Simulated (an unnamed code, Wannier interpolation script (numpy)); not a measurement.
# HfCo: Hall response under strain

How sensitive is the Hall response of HfCo to the lattice?

Method: PBE, plane waves, spinors with spin–orbit coupling; Wannier interpolation on the unnamed code's states.

### Step 1. The starting structure

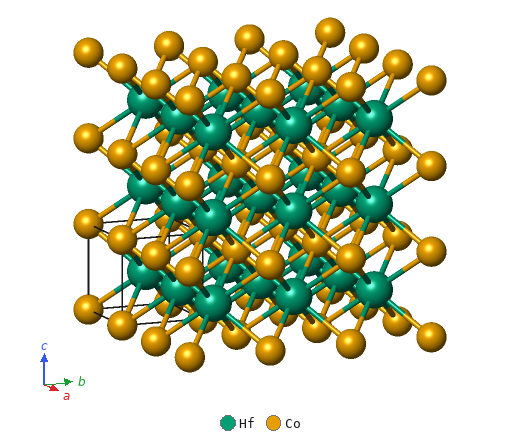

Start, viewed slightly off an axis; hafnium teal, cobalt orange. 3×3×3 cells are drawn. Some periodic images of atoms are drawn too.

The cell is taken from the Crystallography Open Database. 

### Step 2. SCF on spinors, the unnamed code

Without spin–orbit coupling the anomalous Hall conductivity of a collinear magnet vanishes, so the run uses two-component states. It also sets the energy scale for the windows of the Wannier step. With the coupling on, the direction of the moments lowers the symmetry and decides which components may be finite. A path through the zone is solved too, as a test for the model.

Starting order: parallel moments, majority spin along (0.00, 0.00, 1.00).

The input, input.yaml:

```yaml
crystal:
  lattice:
    - [3.164, 0.0, 0.0]
    - [0.0, 3.164, 0.0]
    - [0.0, 0.0, 3.164]
  atoms:
    - { symbol: Hf, position: [0.5, 0.5, 0.5] }
    - { symbol: Co, position: [0.0, 0.0, 0.0], spin: 2.0, spin_axis: [0.0, 0.0, 1.0] }
kpoints:
  mp_grid: { grid: [7, 7, 7] }
  band_path:
    path:
      - [0.0, 0.0, 0.0]
      - [0.0, 0.5, 0.0]
      - [0.5, 0.5, 0.0]
      - [0.0, 0.0, 0.0]
      - [0.5, 0.5, 0.5]
      - [0.0, 0.5, 0.0]
    npoints: 15
scf:
  occupations: { method: fermi_dirac, width: 0.05 }
  n_extra_bands: 25
  max_iter: 120
hamiltonian:
  xc: pbe
  pseudopotentials: { kind: nc_fr }
magnetization:
  noncollinear: true
  spin_orbit: true
basis:
  ecutwfc: 1040.0
output:
  write_bands: true
  eigenvalues: true
checkpoint:
  write: ck
```

The run is started by

```sh
$ dft run input.yaml --threads 2 --pin off --max-ram 5120MiB --backend cpu --events-out ev --progress --plain --runs-dir out
```

Numbers of over 12 decimals in the logs are rounded to 6 here.

Output:

```text
Warning: basis.ecutwfc = 1040 eV is below the records' recommended 1306.14654 eV, and the density's cutoff is lower with it unless basis.ecutrho_ratio is high enough to keep the records' density cutoff: compare with a run at a higher cutoff
scf.n_extra_bands = 25 over 29 filled bands (N_el = 29.0): the run solves 54 bands
Engine: dft, aarch64-unknown-linux-gnu
Pseudopotentials: kind: nc_fr
[...]
k-point 0: bands = [... 25 lower, 15.7974, 15.8476, 15.8886, 17.8022, 17.8022, 18.4432, 18.4433, 22.1844, ... 21 higher]
  k-point 1: bands = [... 25 lower, 15.7739, 15.8728, 15.9073, 17.6224, 17.8486, 18.1971, 18.5017, 20.8810, ... 21 higher]
  k-point 2: bands = [... 25 lower, 15.7366, 15.8585, 16.0492, 17.1322, 17.4467, 17.5036, 18.2184, 19.3915, ... 21 higher]
  k-point 39: bands = [... 25 lower, 15.1067, 15.2281, 15.2922, 15.8138, 15.8208, 17.1072, 17.1099, 22.2707, ... 21 higher]
[key lines of the parts left out:]
SCF converged after 17 iterations
Magnetization: |M| = 0.7862 μB,  M = (+0.0000, -0.0000, +0.7862) μB
Free energy (F): -5702.896373 eV
Fermi energy:    17.141914 eV
```

It took 73 s on 2 threads of Arm Neoverse V2, shared host; peak memory 0.69 GiB; 2.4 min of CPU time.

This step gave:

```yaml
fermi_energy: 17.14 eV
magnetization: 0.7862 μB
```

The run ends ferromagnetic, in the typed pattern.

The cutoff lies under the one recommended for these potentials, to save time; total energies need not be converged at it.

### Step 3. Wannier functions

Hall sums need up to millions of k-points, far too many to solve directly. Wannier functions carry the Hamiltonian from a coarse mesh to any point. States in the frozen window are kept exactly on the mesh, and the wide outer window gives the s and p orbitals states to project on.

Trial orbitals: Hf 6s, Hf 6p, Hf 5d, Co 4s, Co 4p and Co 3d (36 spinor functions). The windows are counted from the Fermi energy of the run before: outer to 39.5 eV above it, frozen to 3.0 eV.

input.yaml, the sections that differ from step 2:

```yaml
kpoints:
  mp_grid: { grid: [7, 7, 7] }
checkpoint:
  read: ck
  post_process_only: true
output:
  wannier:
    kmesh: [4, 4, 4]
    projections:
      - { species: Hf, l: s, shell: 6 }
      - { species: Hf, l: p, shell: 6 }
      - { species: Hf, l: d, shell: 5 }
      - { species: Co, l: s, shell: 4 }
      - { species: Co, l: p, shell: 4 }
      - { species: Co, l: d, shell: 3 }
    seedname: w
    disentanglement: { window: [8.71, 56.59], frozen_window: [8.71, 20.14] }
# crystal, scf, hamiltonian, magnetization, basis: as in step 2
```

Output:

```text
[...]
Hf: the file doesn't list 6p, so it is added from the neutral free atom
Co: the file doesn't list 4p, so it is added from the neutral free atom
[...]
Crystal: 2 atoms, lattice volume = 31.674 Å³
Basis set: ecut = 1040 eV, 2469 PW (Γ)
Bands: 54, of which v1, the nominal top of the filled ones, is band 29 counted from 1 (28 counted from 0)
Symmetry: 8 space group operations + 8 with time reversal
[...]
--- Band table (eV; the first three rows and the last of 40) ---
  k-point 0: bands = [... 25 lower, 15.7974, 15.8476, 15.8886, 17.8022, 17.8022, 18.4432, 18.4433, 22.1844, ... 21 higher]
  k-point 1: bands = [... 25 lower, 15.7739, 15.8728, 15.9073, 17.6224, 17.8486, 18.1971, 18.5017, 20.8810, ... 21 higher]
  k-point 2: bands = [... 25 lower, 15.7366, 15.8585, 16.0492, 17.1322, 17.4467, 17.5036, 18.2184, 19.3915, ... 21 higher]
  k-point 39: bands = [... 25 lower, 15.1067, 15.2281, 15.2922, 15.8138, 15.8208, 17.1072, 17.1099, 22.2707, ... 21 higher]
[key lines of the parts left out:]
Magnetization: |M| = 0.7862 μB,  M = (-0.0000, -0.0000, +0.7862) μB
Free energy (F): -5702.896373 eV
Fermi energy:    17.141914 eV
```

It took 2.2 min on 2 threads; peak memory 1 GiB; 4.3 min of CPU time.

The run warns that some states missed the solver's threshold; the test on the path below shows whether that reached the model.

The run wrote the overlaps, projections and energies for the next step.

### Step 4. Berry-phase sums

The Berry curvature peaks sharply where spin–orbit coupling splits states near the Fermi energy, so the sum is repeated on finer meshes, and a temperature smooths the occupation step.

A script picks the subspace from the projections, lowers the spread by a short descent, and takes spin and orbital operators from the orthonormalised projections. Pairs of states closer than 0.02 eV are damped in the spin and orbital sums (the key broadening serves the optics alone). Meshes are rounded to multiples of the Wannier mesh, and the results are averaged over the point group, which imposes its zeros and equalities. The tops of the windows are set anew from the energies on the Wannier mesh. Vectors are given as (σ_yz, σ_zx, σ_xy). The axis is that of the majority spin, which the programs print as a positive magnetization (up less down electrons); the magnetic moment of electrons points against their spin, so papers that count along it give the other sign.

The input, berry.in:

```
seed = w
model = projections
fermi_energy = 17.14191
temperature = 200
threads = 2
electrons = 13
moments = 0.000 -0.000 -0.048  0.000 -0.000 0.860
meshes = 16 16 16  36 36 36  56 56 56
reduce_mesh = true
outer_window = 8.71 55.46
frozen_window = 8.71 20.14
subspace_iterations = 15
spread_steps = 150
start = atomic
broadening = 0.2
plane = -0.5 -0.0 -0.5  1 0 0  0 0 1
plane_points = 61
node_window = 0.2
node_mesh = 14
tight_binding_limit = true
bands_file = bands.tsv
path = 0 0 0  0 0.5 0  0.5 0.5 0  0 0 0  0.5 0.5 0.5  0 0.5 0
check_window = 1.5
```

The run is started by

```sh
$ python berry.py berry.in
```

Output:

```text
Wannier interpolation of Berry-phase quantities

 bands 86, functions 36, k-points 64 (4 4 4), neighbours 6
 states in the outer window: 60 to 68; frozen: 16 to 22
 subspace: Omega_I = 29.6528 A^2 after 15 iterations; least singular value of the projections 4.45e-02; spread descent 30 steps; share on the trial orbitals 0.9888
 total spread 47.7687 A^2
   n      centre (A)                     spread (A^2)
   1    1.5820    1.5820    1.5820     1.6910
   2    1.5820    1.5820    1.5820     1.6897
   3    1.5820    1.5820    1.5820     2.2570
   4    1.5820    1.5820    1.5820     2.2581
   5    1.5820    1.5820    1.5820     2.2575
   6    1.5820    1.5820    1.5820     2.2586
[...]
sums are averaged over 16 operations of the point group (8 with time reversal)
 Fermi level of the model for 13 electrons at 200 K: 17.0994 eV (-42 meV from the typed one)

 bands on the path within 1.5 eV of the Fermi level: miss against the run's own, r.m.s. 16.8 meV, largest 99 meV (988 levels)
 model ready after 9 s

 anomalous Hall conductivity at the Fermi level (S/cm)
   mesh            T = 0: yz          zx          xy    |  T: yz          zx          xy       seconds   points summed
   16   16   16          0.0         0.0       778.8  |         0.0         0.0       588.1       5.5      4096
   36   36   36          0.0         0.0       545.9  |         0.0         0.0       478.6       6.0      4800
   56   56   56          0.0         0.0      1296.6  |         0.0         0.0       360.3      21.9     18432
 mesh 16 16 16: spin Hall z:xy x:yz y:zx     587.3     619.1     387.1; orbital    2740.1    2945.5    3250.4; Nernst   0.000   0.000  -1.229
 mesh 36 36 36: spin Hall z:xy x:yz y:zx     454.8     665.8     592.7; orbital    2468.8    2722.2    3203.2; Nernst   0.000   0.000  -3.283
 mesh 56 56 56: spin Hall z:xy x:yz y:zx     482.2     556.2     475.1; orbital    2815.6    3025.7    3088.0; Nernst   0.000   0.000  -0.977
 without the off-diagonal position elements, mesh 36 36 36, at T:         0.0         0.0       486.7
 largest part removed by the averaging on the shifted mesh 16 16 16 (noise of model and mesh): ahc 88, shc 99, ohc 210

 at the Fermi level, T = 200 K: states below 13.000, density of states 1.557 /eV a cell
 anomalous Nernst conductivity yz zx xy (A/(m K)):     0.000     0.000    -0.977
 plasma energies xx yy zz (eV):    4.497    4.497    4.519
 spin moment of the model (muB):    0.000    0.000    0.849
 orbital moment about the atoms (muB):   0.0000   0.0000   0.0738
 spin Hall conductivity ((hbar/e) S/cm); rows current, columns field
   x         0.0        0.0        0.0
             0.0        0.0      556.2
             0.0     -475.1        0.0
   y         0.0        0.0     -556.2
             0.0        0.0        0.0
           475.1        0.0        0.0
   z         0.0      482.2        0.0
          -482.2        0.0        0.0
             0.0        0.0        0.0
 orbital (atom-centred) Hall conductivity ((hbar/e) S/cm); rows current, columns field
   x         0.0        0.0        0.0
             0.0        0.0     3025.7
             0.0    -3088.0        0.0
   y         0.0        0.0    -3025.7
             0.0        0.0        0.0
          3088.0        0.0        0.0
   z         0.0     2815.6        0.0
         -2815.6        0.0        0.0
             0.0        0.0        0.0
[...]
curvature map on 61 x 61 points: largest |Omega| x y z (A^2)      106.3        0.0      114.4

 touching points of neighbouring bands within 0.2 eV: 40 found (7 s; the search isn't exhaustive)
    k (fractional)              lower band  E-EF (eV)  Chern number
  -0.4892  -0.4892  -0.5000       15      -0.086 line or unresolved
   0.4892   0.4892   0.5000       15      -0.086 line or unresolved
   0.3111   0.3111   0.3015       13       0.028 line or unresolved
  -0.1336   0.0135   0.5000       14      -0.030 line or unresolved
   0.0135  -0.1336   0.5000       14      -0.030 line or unresolved
  -0.5000   0.0000  -0.1341       14      -0.031 line or unresolved
   0.0000  -0.5000  -0.1341       14      -0.031 line or unresolved
   0.4517   0.1492   0.0000       14       0.100 line or unresolved
   0.1492   0.4518   0.0000       14       0.099 line or unresolved
  -0.1420  -0.4613   0.0000       14       0.043 line or unresolved
  -0.4613  -0.1420   0.0000       14       0.043 line or unresolved
  -0.5000  -0.3786   0.1697       14       0.044 line or unresolved
  -0.3786   0.5000   0.1697       14       0.044 line or unresolved
   0.2734   0.2377   0.5000       14       0.068 line or unresolved
   0.2377   0.2734  -0.5000       14       0.068 line or unresolved
   0.5000   0.1759   0.3684       14       0.046 line or unresolved
   0.1759   0.5000   0.3684       14       0.046 line or unresolved
   0.1097   0.1007  -0.5000       14       0.100 line or unresolved
   0.0000  -0.5000   0.1341       14      -0.031 line or unresolved
  -0.5000   0.0000   0.1341       14      -0.031 line or unresolved
   0.0482   0.1312   0.5000       14       0.017 line or unresolved
   0.1312   0.0482   0.5000       14       0.017 line or unresolved
   0.4917  -0.4139   0.0000       12      -0.012 line or unresolved
  -0.4139   0.4917   0.0000       12      -0.012 line or unresolved
  -0.4892   0.4892   0.5000       15      -0.086 line or unresolved
   0.4892  -0.4892   0.5000       15      -0.086 line or unresolved
   0.4997  -0.0742  -0.5000       12      -0.011 line or unresolved
  -0.0742   0.4997  -0.5000       12      -0.011 line or unresolved
   0.1546  -0.4961  -0.5000       14      -0.037 line or unresolved
  -0.4961   0.1546  -0.5000       14      -0.037 line or unresolved
   0.0738   0.4991   0.5000       12      -0.009 line or unresolved
   0.4991   0.0738  -0.5000       12      -0.009 line or unresolved
   0.2426  -0.2676   0.5000       14       0.069 line or unresolved
  -0.2676   0.2426   0.5000       14       0.069 line or unresolved
   0.5000   0.1759  -0.3684       14       0.046 line or unresolved
   0.1759   0.5000  -0.3684       14       0.046 line or unresolved
   0.4971  -0.1572  -0.5000       14      -0.060 line or unresolved
  -0.1572   0.4971  -0.5000       14      -0.060 line or unresolved
  -0.1759   0.5000  -0.3684       14       0.046 line or unresolved
   0.5000  -0.1759  -0.3684       14       0.046 line or unresolved

 done after 57 s
```

Run time: 57 s. Hardware: 2 threads; peak memory 0.34 GiB; 97 s of CPU time.

Counting electrons on the dense mesh moves the Fermi energy by -42 meV from the typed one; the mesh and smearing of the self-consistent run and the miss of the model all enter. All sums of the script use the moved value.

The model follows the run's bands within 1.5 eV of the Fermi energy to 17 meV r.m.s. and 99 meV at worst, inside the 50 and 400 meV that were set as limits.

On the meshes from coarse to fine the Hall conductivity along the spin axis at 200 K reads 588, 479 and 360 S/cm. The last step changes it by about 33 %, so the sum is not converged.

On the meshes from coarse to fine the spin Hall component z:xy at 200 K reads 587, 455 and 482 (hbar/e) S/cm. The last step changes it by about 6 %.

T = 200 K, mesh [56, 56, 56]. Table of anomalous Hall conductivity, xy by shift of the Fermi energy, zero at the neutral filling:

```tsv
shift of the Fermi energy (eV)	anomalous Hall conductivity, xy (S/cm)
-1.4	-117
-1.2	-1363
-1.0	-622
-0.8	-423
-0.6	-295
-0.4	-310
-0.2	-212
0.0	360
0.2	80.6
0.4	530
0.6	271
0.8	445
1.0	363
1.2	-1120
1.4	-215
```

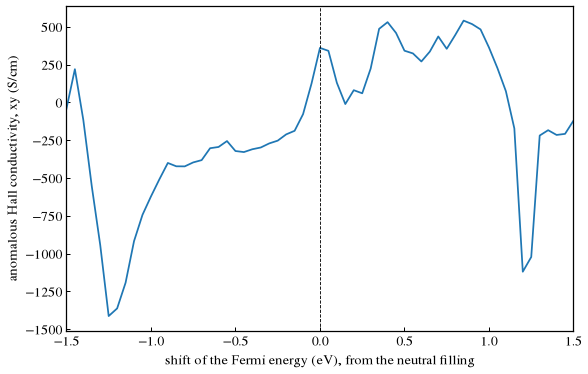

Anomalous Hall conductivity, xy against shift of the Fermi energy.

T = 200 K, mesh [56, 56, 56]. The spin Hall conductivity, z:xy by shift of the Fermi energy, zero at the neutral filling:

```tsv
shift of the Fermi energy (eV)	spin Hall conductivity, z:xy ((hbar/e) S/cm)
-1.4	316
-1.2	538
-1.0	336
-0.8	249
-0.6	261
-0.4	232
-0.2	267
0.0	482
0.2	368
0.4	410
0.6	224
0.8	-259
1.0	-557
1.2	-651
1.4	-459
```

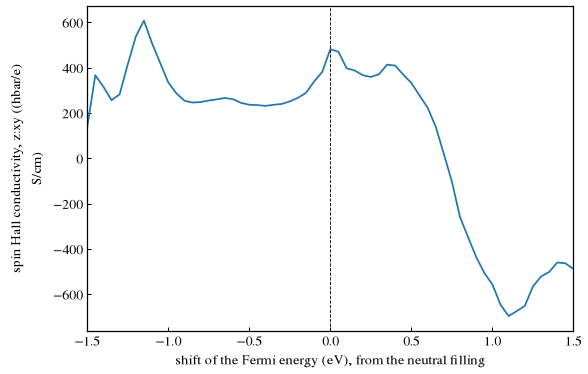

Spin Hall conductivity, z:xy against shift of the Fermi energy.

### Step 5. The state with spin–orbit coupling, the unnamed code

The cell is changed (axial strain -0.040, counted from the unstrained cell), and the chain is run anew.

Starting order: parallel moments, majority spin along (0.00, 0.00, 1.00).

The cell differs from the one that the last finished run ended in (a 3.164 → 3.229 Å, b 3.164 → 3.229 Å, c 3.164 → 3.037 Å).

input.yaml, the sections that differ from step 3:

```yaml
crystal:
  lattice:
    - [3.22924398, 0.0, 0.0]
    - [0.0, 3.22924398, 0.0]
    - [0.0, 0.0, 3.03744]
  atoms:
    - { symbol: Hf, position: [0.5, 0.5, 0.5] }
    - { symbol: Co, position: [0.0, 0.0, 0.0], spin: 2.0, spin_axis: [0.0, 0.0, 1.0] }
kpoints:
  mp_grid: { grid: [7, 7, 7] }
  band_path:
    path:
      - [0.0, 0.0, 0.0]
      - [0.0, 0.5, 0.0]
      - [0.5, 0.5, 0.0]
      - [0.0, 0.0, 0.0]
      - [0.0, 0.0, 0.5]
      - [0.0, 0.5, 0.5]
    npoints: 15
output:
  write_bands: true
  eigenvalues: true
checkpoint:
  write: ck
# scf, hamiltonian, magnetization, basis: as in step 3
```

The run is started by

```sh
$ dft run input.yaml --threads 2 --pin off --max-ram 5120MiB --backend cpu --events-out ev --progress --plain --runs-dir out
```

Output:

```text
[...]
Crystal: 2 atoms, lattice volume = 31.674 Å³
Basis set: ecut = 1040 eV, 2399 PW (Γ)
Bands: 54, of which v1, the nominal top of the filled ones, is band 29 counted from 1 (28 counted from 0)
Symmetry: 8 space group operations + 8 with time reversal
[...]
k-points: 40 of 343 (time reversal used)
[...]
k-point 0: bands = [... 25 lower, 15.6857, 15.9047, 15.9947, 17.5448, 18.0171, 18.1828, 18.6282, 22.0612, ... 21 higher]
  k-point 1: bands = [... 25 lower, 15.7599, 15.8450, 15.9425, 17.7499, 17.8492, 18.3777, 18.3933, 20.7049, ... 21 higher]
  k-point 2: bands = [... 25 lower, 15.7308, 15.8505, 15.9430, 17.3817, 17.7178, 17.7499, 18.4714, 19.0485, ... 21 higher]
  k-point 39: bands = [... 25 lower, 15.0981, 15.2320, 15.3387, 15.7621, 15.9222, 16.9869, 17.2083, 22.2552, ... 21 higher]
[key lines of the parts left out:]
SCF converged after 17 iterations
Magnetization: |M| = 0.7469 μB,  M = (-0.0000, +0.0000, +0.7469) μB
Free energy (F): -5702.861719 eV
Fermi energy:    17.074353 eV
```

Wall time 67 s (2 threads); peak memory 0.68 GiB.

This step gave:

* Fermi energy: 17.07 eV
* magnetization: 0.7469 μB

The run ends ferromagnetic, in the typed pattern.

### Step 6. Wannier functions

The Wannier step is made anew for this run.

Trial orbitals: Hf 6s, Hf 6p, Hf 5d, Co 4s, Co 4p and Co 3d (36 spinor functions). The windows are counted from the Fermi energy of the run before: outer to 39.5 eV above it, frozen to 3.0 eV.

input.yaml, the sections that differ from step 5:

```yaml
kpoints:
  mp_grid: { grid: [7, 7, 7] }
checkpoint:
  read: ck
  post_process_only: true
output:
  wannier:
    kmesh: [4, 4, 5]
    projections:
      - { species: Hf, l: s, shell: 6 }
      - { species: Hf, l: p, shell: 6 }
      - { species: Hf, l: d, shell: 5 }
      - { species: Co, l: s, shell: 4 }
      - { species: Co, l: p, shell: 4 }
      - { species: Co, l: d, shell: 3 }
    seedname: w
    disentanglement: { window: [8.7, 56.52], frozen_window: [8.7, 20.07] }
# crystal, scf, hamiltonian, magnetization, basis: as in step 5
```

Output:

```text
[...]
Hf: the file doesn't list 6p, so it is added from the neutral free atom
Co: the file doesn't list 4p, so it is added from the neutral free atom
[...]
Crystal: 2 atoms, lattice volume = 31.674 Å³
Basis set: ecut = 1040 eV, 2399 PW (Γ)
Bands: 54, of which v1, the nominal top of the filled ones, is band 29 counted from 1 (28 counted from 0)
Symmetry: 8 space group operations + 8 with time reversal
[...]
--- Band table (eV; the first three rows and the last of 40) ---
  k-point 0: bands = [... 25 lower, 15.6857, 15.9047, 15.9947, 17.5448, 18.0171, 18.1828, 18.6282, 22.0612, ... 21 higher]
  k-point 1: bands = [... 25 lower, 15.7599, 15.8450, 15.9425, 17.7499, 17.8492, 18.3777, 18.3933, 20.7049, ... 21 higher]
  k-point 2: bands = [... 25 lower, 15.7308, 15.8505, 15.9430, 17.3817, 17.7178, 17.7499, 18.4714, 19.0485, ... 21 higher]
  k-point 39: bands = [... 25 lower, 15.0981, 15.2320, 15.3387, 15.7621, 15.9222, 16.9869, 17.2083, 22.2552, ... 21 higher]
[key lines of the parts left out:]
Magnetization: |M| = 0.7469 μB,  M = (-0.0000, -0.0000, +0.7469) μB
Free energy (F): -5702.861719 eV
Fermi energy:    17.074353 eV
```

It took 2.1 min on 2 threads; peak memory 1.2 GiB.

The run warns that some states missed the solver's threshold; the test on the path below shows whether that reached the model.

The run wrote the overlaps, projections and energies for the next step.

[end of part 1 of 2]

[Logs and program files are shortened in this print: banners, set-up blocks, solver, clock and traceback lines can be left out without a mark of their own.]

[Logs are printed without paths, hosts, clocks, repeated set-up lines and the standing remarks that a program may print on its own settings, such as how far it seeks lower states.]

[Hosts, paths, dates, database ids (printed as entryN), source tags and the programs' standing remarks are cut or masked in the printed files.]

[Where a cell is said to come from a database of computed structures, the database is the Materials Project.]

[Lattice constants of own cells that a recipe calls measured were typed without a cited source.]
